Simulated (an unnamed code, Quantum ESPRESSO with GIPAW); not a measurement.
# Shieldings and field gradients in CaCl2

The task is to compute the NMR parameters of CaCl2 site by site.

Program: Quantum ESPRESSO with GIPAW 8.0dev (patched build). Level of theory: DFT, PBE, plane-wave PAW (pslibrary 1.0.0 recipes), scalar-relativistic, GIPAW; a patched development version of the program. Results are calculated unless marked as measured.

## 1. Starting point

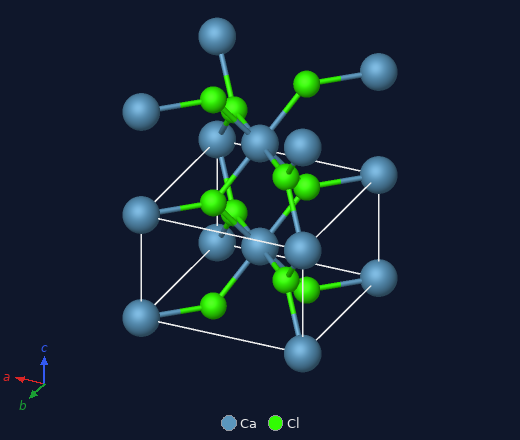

Start, viewed from a free direction; calcium blue, chlorine green. 1×1×2 cells are drawn. Some periodic images of atoms are drawn too.

The cell is a computed entry of the Materials Project; it need not be the form that is stable at ambient conditions.

## 2. Self-consistent run

First the ground state. The response equations take the occupied wavefunctions as exact, so conv_thr is set much tighter than for an energy. No empty states are asked for: the response is solved without them. The mesh has a spacing of 0.38 Å⁻¹ at most. The PAW files were made with ld1.x from the pslibrary 1.0.0 recipes, with GIPAW reconstruction switched on.

The input, scf.in:

```
&control
  calculation = 'scf'
  prefix = 'x'
  outdir = './tmp/'
  pseudo_dir = './'
/
&system
  ibrav = 0
  nat = 6
  ntyp = 2
  ecutwfc = 55
  ecutrho = 330
  nbnd = 24
/
&electrons
  conv_thr = 1.0d-10
  mixing_beta = 0.7
  electron_maxstep = 100
/
ATOMIC_SPECIES
  Ca 40.078 Ca.pbe-spn-kjpaw_psl.1.0.0-gipaw.UPF
  Cl 35.450 Cl.pbe-n-kjpaw_psl.1.0.0-gipaw.UPF
CELL_PARAMETERS angstrom
  6.40523845 0.00000000 0.00000000
  0.00000000 6.40523845 0.00000000
  0.00000000 0.00000000 4.18432545
ATOMIC_POSITIONS crystal
  Ca 0.00000000 0.00000000 0.00000000
  Ca 0.50000000 0.50000000 0.50000000
  Cl 0.19679613 0.80320387 0.50000000
  Cl 0.30320387 0.30320387 0.00000000
  Cl 0.80320387 0.19679613 0.50000000
  Cl 0.69679613 0.69679613 0.00000000
K_POINTS automatic
  3 3 4 1 1 1
```

Command:

```bash
mpirun -np 2 pw.x -nk 2 -in scf.in > scf.out
```

Output:

```text
using ibrav=0 with symmetry is DISCOURAGED, use correct ibrav instead

     bravais-lattice index     =            0
     lattice parameter (alat)  =      12.1041  a.u.
     unit-cell volume          =    1158.4910 (a.u.)^3
     number of atoms/cell      =            6
     number of atomic types    =            2
     number of electrons       =        48.00
     number of Kohn-Sham states=           24
     kinetic-energy cutoff     =      55.0000  Ry
     charge density cutoff     =     330.0000  Ry
     scf convergence threshold =      1.0E-10
     mixing beta               =       0.7000
     number of iterations used =            8  plain     mixing
     Exchange-correlation= SLA-PW-PBX-PBC
                           (   1   4   3   4   0   0   0)
[...]
Ca               10.00    40.07800     Ca( 1.00)
     Cl                7.00    35.45000     Cl( 1.00)

     16 Sym. Ops., with inversion, found ( 8 have fractional translation)
[...]
number of k points=     6
[...]
Dense  grid:   117269 G-vectors     FFT dimensions: (  72,  72,  48)

     Smooth grid:    63805 G-vectors     FFT dimensions: (  60,  60,  40)

     Check: negative core charge=   -0.000001

     Initial potential from superposition of free atoms

     starting charge      47.9903, renormalised to      48.0000
     Starting wfcs are   32 randomized atomic wfcs

     Self-consistent Calculation

     iteration #  1     ecut=    55.00 Ry     beta= 0.70
     Davidson diagonalization with overlap
     ethr =  1.00E-02,  avg # of iterations =  1.8

     Threshold (ethr) on eigenvalues was too large:
     Diagonalizing with lowered threshold

     Davidson diagonalization with overlap
     ethr =  4.89E-04,  avg # of iterations =  5.3

     total energy              =    -585.33459135 Ry
     estimated scf accuracy    <       0.17774129 Ry

     iteration #  2     ecut=    55.00 Ry     beta= 0.70
     Davidson diagonalization with overlap
     ethr =  3.70E-04,  avg # of iterations =  5.0

     total energy              =    -585.40943308 Ry
     estimated scf accuracy    <       0.04923263 Ry

     iteration #  3     ecut=    55.00 Ry     beta= 0.70
[...]
total energy              =    -585.41535950 Ry
     estimated scf accuracy    <       0.00382263 Ry

[...]
total energy              =    -585.42148715 Ry
[...]
iteration # 25     ecut=    55.00 Ry     beta= 0.70
     Davidson diagonalization with overlap
     ethr =  2.58E-13,  avg # of iterations =  1.8

     total energy              =    -585.42148715 Ry
     estimated scf accuracy    <          1.4E-10 Ry

     iteration # 26     ecut=    55.00 Ry     beta= 0.70
     Davidson diagonalization with overlap
     ethr =  2.58E-13,  avg # of iterations =  4.7

     End of self-consistent calculation
     [one-electron energies left out]

!    total energy              =    -585.42148715 Ry
     total all-electron energy =     -6414.637850 Ry
     estimated scf accuracy    <          7.4E-13 Ry

     The total energy is the sum of the following terms:
     one-electron contribution =    -103.04091472 Ry
     hartree contribution      =      68.08836917 Ry
     xc contribution           =     -67.86056552 Ry
     ewald contribution        =    -180.86148457 Ry
     one-center paw contrib.   =    -301.74689151 Ry

     convergence has been achieved in  26 iterations
[...]
JOB DONE.
```

It converged in 26 cycles to an estimated accuracy of 7e-13 Ry, on 6 irreducible k-points.

## 3. Shieldings

The job finds the current that a weak uniform field induces (applied as a long wave, q_gipaw) and the field that this current makes at each nucleus. On atoms with p or d valence electrons much of the paramagnetic part arises close to the nucleus, where the PAW partial waves rebuild the true states. pawproj makes the reconstruction use the PAW data sets' own projectors.

The input, nmr.in:

```
&inputgipaw
  job = 'nmr'
  prefix = 'x'
  tmp_dir = './tmp/'
  restart_mode = 'from_scratch'
  verbosity = 'low'
  q_gipaw = 0.01
  spline_ps = .true.
  conv_threshold = 1.0d-14
  use_nmr_macroscopic_shape = .true.
  pawproj(1) = .true.
  pawproj(2) = .true.
/
```

Command:

```bash
mpirun -np 2 gipaw.x -nk 2 -in nmr.in > nmr.out
```

Output:

```text
[banner, memory and clock lines left out]
[a note of our patched build left out]

     Parallelizing q-star over 1 images

     IMPORTANT: XC functional enforced from input :
     Exchange-correlation= PBE
                           (   1   4   3   4   0   0   0)
     Any further DFT definition will be discarded
     Please, verify this is what you really want

     Check: negative core charge=   -0.000001
[...]
projs nearly linearly dependent: l=0  n1,n2= 1, 2  s=  0.99170024
[...]
alpha_pv=     76.7465 eV

     spline_ps is .false., expect some extrapolation errors

     q-space interpolation up to    66.00 Rydberg

     GIPAW job: nmr
     NMR macroscopic correction: yes
             0.6667          0.0000          0.0000
             0.0000          0.6667          0.0000
             0.0000          0.0000          0.6667
[...]
Computing the magnetic susceptibility     isolve=0    ethr=  0.1000E-13
     Starting from scratch
     k-point #    1 of     3      pool #  1
[...]
End of magnetic susceptibility calculation

     f-sum rule (1st term):
           -51.5104          0.0000          0.0000
             0.0000        -51.5104          0.0000
             0.0000          0.0000        -51.4919

     f-sum rule (2nd term):
            -1.1378          0.0000          0.0000
             0.0000         -1.1378          0.0000
             0.0000          0.0000         -1.1383

     f-sum rule (should be   -52.6493):
           -52.6482          0.0000          0.0000
             0.0000        -52.6482          0.0000
             0.0000          0.0000        -52.6303

[... susceptibilities left out ...]
     Contributions to the NMR chemical shifts: -------------------------------

     Macroscopic shape contribution in ppm:                    8.39
             8.3464         -0.0000         -0.0000
            -0.0000          8.3464         -0.0000
            -0.0000         -0.0000          8.4697

     Core contribution in ppm:

     Atom  1  Ca  pos: (  0.000000  0.000000  0.000000)  core sigma:        1265.05
     Atom  2  Ca  pos: (  0.500000  0.500000  0.326633)  core sigma:        1265.05
     Atom  3  Cl  pos: (  0.196796  0.803204  0.326633)  core sigma:        1050.85
     Atom  4  Cl  pos: (  0.303204  0.303204  0.000000)  core sigma:        1050.85
     Atom  5  Cl  pos: (  0.803204  0.196796  0.326633)  core sigma:        1050.85
     Atom  6  Cl  pos: (  0.696796  0.696796  0.000000)  core sigma:        1050.85

     Bare contribution in ppm:

     Atom  1  Ca  pos: (  0.000000  0.000000  0.000000)  bare sigma:          88.29
[...]
Atom  2  Ca  pos: (  0.500000  0.500000  0.326633)  bare sigma:          88.29
[...]
Atom  3  Cl  pos: (  0.196796  0.803204  0.326633)  bare sigma:          66.10
[...]
Atom  4  Cl  pos: (  0.303204  0.303204  0.000000)  bare sigma:          66.10
[...]
Atom  5  Cl  pos: (  0.803204  0.196796  0.326633)  bare sigma:          66.10
[...]
Atom  6  Cl  pos: (  0.696796  0.696796  0.000000)  bare sigma:          66.10
[...]
Diamagnetic contribution in ppm:

     Atom  1  Ca  pos: (  0.000000  0.000000  0.000000)  dia sigma:          -4.22
[...]
Atom  2  Ca  pos: (  0.500000  0.500000  0.326633)  dia sigma:          -4.22
[...]
Atom  3  Cl  pos: (  0.196796  0.803204  0.326633)  dia sigma:          -8.14
[...]
Atom  4  Cl  pos: (  0.303204  0.303204  0.000000)  dia sigma:          -8.14
[...]
Atom  5  Cl  pos: (  0.803204  0.196796  0.326633)  dia sigma:          -8.14
[...]
Atom  6  Cl  pos: (  0.696796  0.696796  0.000000)  dia sigma:          -8.14
[...]
Paramagnetic contribution in ppm:

     Atom  1  Ca  pos: (  0.000000  0.000000  0.000000)  para sigma:        -582.47
[...]
Atom  2  Ca  pos: (  0.500000  0.500000  0.326633)  para sigma:        -582.47
[...]
Atom  3  Cl  pos: (  0.196796  0.803204  0.326633)  para sigma:        -505.78
[...]
Atom  4  Cl  pos: (  0.303204  0.303204  0.000000)  para sigma:        -505.78
[...]
Atom  5  Cl  pos: (  0.803204  0.196796  0.326633)  para sigma:        -505.78
[...]
Atom  6  Cl  pos: (  0.696796  0.696796  0.000000)  para sigma:        -505.78
[...]
Paramagnetic US occ-occ contribution in ppm:

     Atom  1  Ca  pos: (  0.000000  0.000000  0.000000)  para_oo sigma:          -1.17
[...]
Atom  2  Ca  pos: (  0.500000  0.500000  0.326633)  para_oo sigma:          -1.17
[...]
Atom  3  Cl  pos: (  0.196796  0.803204  0.326633)  para_oo sigma:           1.57
[...]
Atom  4  Cl  pos: (  0.303204  0.303204  0.000000)  para_oo sigma:           1.57
[...]
Atom  5  Cl  pos: (  0.803204  0.196796  0.326633)  para_oo sigma:           1.57
[...]
Atom  6  Cl  pos: (  0.696796  0.696796  0.000000)  para_oo sigma:           1.57
[...]
Paramagnetic US L_R Q_R contribution in ppm:

     Atom  1  Ca  pos: (  0.000000  0.000000  0.000000)  para_lq sigma:         279.23
[...]
Atom  2  Ca  pos: (  0.500000  0.500000  0.326633)  para_lq sigma:         279.23
[...]
Atom  3  Cl  pos: (  0.196796  0.803204  0.326633)  para_lq sigma:         148.47
[...]
Atom  4  Cl  pos: (  0.303204  0.303204  0.000000)  para_lq sigma:         148.47
[...]
Atom  5  Cl  pos: (  0.803204  0.196796  0.326633)  para_lq sigma:         148.47
[...]
Atom  6  Cl  pos: (  0.696796  0.696796  0.000000)  para_lq sigma:         148.47
[...]
Total NMR chemical shifts in ppm: ---------------------------------------
     (adopting the Simpson convention for anisotropy and asymmetry)-----------

     Atom  1  Ca  pos: (  0.000000  0.000000  0.000000)  Total sigma:        1053.10
          1046.3733         17.2421         -0.0000
            17.2421       1046.3733          0.0000
            -0.0000          0.0000       1066.5519

     Ca      1    anisotropy:    -35.95    eta:    0.1225
[...]
Atom  2  Ca  pos: (  0.500000  0.500000  0.326633)  Total sigma:        1053.10
[... its tensor is left out ...]
     Atom  3  Cl  pos: (  0.196796  0.803204  0.326633)  Total sigma:         761.45
           763.0180        -95.3922          0.0000
           -95.3922        763.0180         -0.0000
             0.0000         -0.0000        758.3182

     Cl      3    anisotropy:    145.44    eta:    0.9354
[...]
Atom  4  Cl  pos: (  0.303204  0.303204  0.000000)  Total sigma:         761.45
[... its tensor is left out ...]
     Atom  5  Cl  pos: (  0.803204  0.196796  0.326633)  Total sigma:         761.45
[... its tensor is left out ...]
     Atom  6  Cl  pos: (  0.696796  0.696796  0.000000)  Total sigma:         761.45
[... its tensor is left out ...]
```

The f-sum rule is met to 0.019 of 52.6 (0.04 %). Converged shieldings require that this miss be small, but a small miss does not prove them.

From the symmetric part of each tensor, with principal values σ11 ≤ σ22 ≤ σ33: σ_iso is their mean, the span is σ33 − σ11 and the skew 3(σ_iso − σ22)/span. (gipaw.x prints an anisotropy in another convention.)

| site | atom no. | atoms in cell | σ_iso (ppm) | span (ppm) | skew |
| --- | --- | --- | --- | --- | --- |
| Ca | 1 | 2 | 1045 | 37 | -0.85 |
| Cl | 3 | 4 | 753.1 | 190.8 | 0.05 |

The printed totals hold a macroscopic shape term of 8.4 ppm, which is taken off the shieldings here and below (some reference lines add a sphere's term back, as they say). It is the term of a spherical sample, from the valence susceptibility, a rough estimate, since the susceptibility converges slowly and lacks part of the PAW terms. Differences within the crystal don't depend on it, but shieldings of different compounds can't be compared to better than a few ppm without it.

In this run the largest span is that of Cl (site symmetry m2m), with principal values 659.3, 749.8 and 850.1 ppm.

How the isotropic values are made up (ppm). The core part is that of the free atom's core; bare is the current of the smooth valence states; the last two are what the PAW spheres add to the diamagnetic and the paramagnetic current:

| site | core | bare | reconstruction, dia | reconstruction, para |
| --- | --- | --- | --- | --- |
| Ca | 1265.0 | 88.3 | -4.2 | -304.4 |
| Cl | 1050.8 | 66.1 | -8.1 | -355.7 |

## 4. Field gradients

43Ca and 35Cl have a quadrupole moment, which couples to the field gradient and broadens the lines. The gradient is a property of the ground-state density and needs no response; it is taken from a second code that counts the whole PAW charge. C_Q = eQV_zz/h, with Q = -0.0408 barn for 43Ca, -0.08112 barn for 35Cl.

This step: DFT, PBE, plane-wave PAW, default files (PAW set soft_2), scalar-relativistic, field gradients (unnamed code), on the same atoms.

The gradients were asked for in a first single point on this cell, whose log ends:

```text
[... set-up, SCF cycles and energies left out ...]
--- PAW observables at the nuclei: V_zz in 10²¹ V/m², potentials from the cell's mean, atoms counted from 1 ---
  atom   1  Ca V_zz =    -0.770372   η = 0.9313   by run symmetry: allowed   C_q = +0.7600 MHz
  atom   2  Ca V_zz =    -0.770372   η = 0.9313   by run symmetry: allowed   C_q = +0.7600 MHz
  atom   3  Cl V_zz =    -5.336735   η = 0.4550   by run symmetry: allowed   C_q = +10.4679 MHz
  atom   4  Cl V_zz =    -5.336735   η = 0.4550   by run symmetry: allowed   C_q = +10.4679 MHz
  atom   5  Cl V_zz =    -5.336735   η = 0.4550   by run symmetry: allowed   C_q = +10.4679 MHz
  atom   6  Cl V_zz =    -5.336735   η = 0.4550   by run symmetry: allowed   C_q = +10.4679 MHz
[the lines on potentials at the nuclei are left out]
```

Wall time 1.7 s (2 threads of Arm Neoverse V2, shared host); peak memory 0.4 GiB.

The same from gipaw.x, job efg, which warns that it leaves out the neighbours' augmentation charge. V_zz in 10²¹ V/m²:

| site | unnamed code | gipaw.x | η_Q, first | η_Q, second |
| --- | --- | --- | --- | --- |
| Ca | -0.770 | -0.848 | 0.93 | 0.90 |
| Cl | -5.337 | -5.132 | 0.46 | 0.44 |

Among gradients over 0.05 the ratio is farthest from one on Ca, by 10 %; the first column is used below.

Among nuclei of half-integer spin the second-order effect is largest for 35Cl on Cl (spin 3/2, C_Q 10.47 MHz): at 9.4 T it moves the centre of gravity of the MAS line by -1900 ppm from δ_iso, and by a quarter of that at twice the field, by δ_Q = −(3/40)(C_Q/ν0)²(1 + η²/3)[I(I+1) − 3/4]/[I²(2I−1)²] × 10⁶ ppm with ν0 = 39.3 MHz. A line so broad is out of reach of MAS and is recorded static.

## 5. NMR parameters by site

Covalently bonded atoms count as neighbours within 1.18 times the sum of their radii. Otherwise a cation's neighbours lie within 1.2 times its shortest bond (1.3 for large cations, each anion's radius taken off where they differ), and an anion's are the cations that count it.

| site | atom no. | atoms in cell | surroundings | bonds (Å) | σ_iso (ppm) | C_Q (MHz) | η_Q |
| --- | --- | --- | --- | --- | --- | --- | --- |
| Ca | 1 | 2 | CaCl6 | 2.748 | 1045 | 0.76 | 0.93 |
| Cl | 3 | 4 | bound to Ca3 | 2.748 | 753.1 | 10.47 | 0.46 |

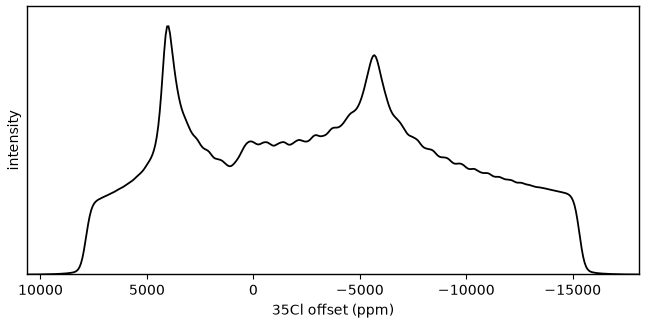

Simulated spectrum: 35Cl static powder, 7.05 T (29.4 MHz), central transition to second order, lines broadened by 464 ppm; the axis counts ppm from the isotropic position of Cl, as −Δσ; rigid lattice, with dipolar and J couplings and satellite transitions left out. Most prominent maxima (ppm: height): 3986: 1.00, -5685: 0.88.

## 6. Other settings and structures

Each row names what was changed: another q tests the long-wave limit; another functional shows how far the paramagnetic term hangs on the exchange-correlation form; another cutoff tests the basis.

Changes of σ_iso (ppm) against the run above (PBE, cutoffs 55 and 330 Ry, mesh 3×3×4).

| run | f-sum miss | Ca | Cl |
| --- | --- | --- | --- |
| q_gipaw 0.003 | 0.019 | -0.0 | +0.0 |
| revPBE | 0.016 | +13.0 | +20.7 |
| cutoffs 45 and 280 Ry (coarse on purpose) | 0.021 | -8.7 | +0.3 |

The largest move is +20.7 ppm, on Cl, from revPBE.

## 7. A bad input

For contrast, the same job on a spoilt input.

Changes to nmr.in since step 3:

```diff
@@ -1,3 +1,3 @@
 &inputgipaw
-  job = 'nmr'
+  job = 'cs'
   prefix = 'x'
```

Output:

```text
[a note of our patched build left out]

     Parallelizing q-star over 1 images

     IMPORTANT: XC functional enforced from input :
     Exchange-correlation= PBE
                           (   1   4   3   4   0   0   0)
     Any further DFT definition will be discarded
     Please, verify this is what you really want

     Check: negative core charge=   -0.000001
[...]
projs nearly linearly dependent: l=0  n1,n2= 1, 2  s=  0.99170024
[...]
alpha_pv=     76.7465 eV

     spline_ps is .false., expect some extrapolation errors

     q-space interpolation up to    66.00 Rydberg

     GIPAW job: cs

     Error in routine gipaw_main:
     wrong or undefined job in input

     stopping ...
```

The program stopped with an error: Error in routine gipaw_main: wrong or undefined job in input. The fault: an unknown job. 

## 8. Outcome

- 43Ca shielding without shape term: 1045 ppm
- 43Ca size of C_Q: 0.76 MHz
- 35Cl shielding without shape term: 753.1 ppm
- 35Cl size of C_Q: 10.47 MHz

What this shows: 43Ca has one site (CaCl6), with isotropic shielding 1045 ppm (shape term left out) and C_Q 0.76 MHz. A shift needs a reference, δ = σ_ref − σ, fixed on measured compounds; for 43Ca of this kind at this level too few were at hand, or they scattered too widely about a line, so none is given. A finer mesh and a higher cutoff were not carried through on these files. The cheaper run with cutoffs 45 and 280 Ry is off by 8.7 ppm on Ca. The largest change with the functional is 20.7 ppm in absolute shielding; part of that drops out once each functional has its own reference line. This build of gipaw.x prints that it is not audited and that its numbers are no references by themselves. It also reports spline_ps as false although the input sets it; why was not traced.

[Banner, clock, file and message-heading lines were taken out of the pw.x and gipaw.x logs.]

[Logs are printed without paths, hosts, clocks, repeated set-up lines and the standing remarks that a program may print on its own settings, such as how far it seeks lower states.]

[Hosts, paths, dates, database ids (printed as entryN), source tags and the programs' standing remarks are cut or masked in the printed files.]

[Where no reference line passes its bar on scatter, no shift is given, so a measured shift of this compound may stand uncompared.]
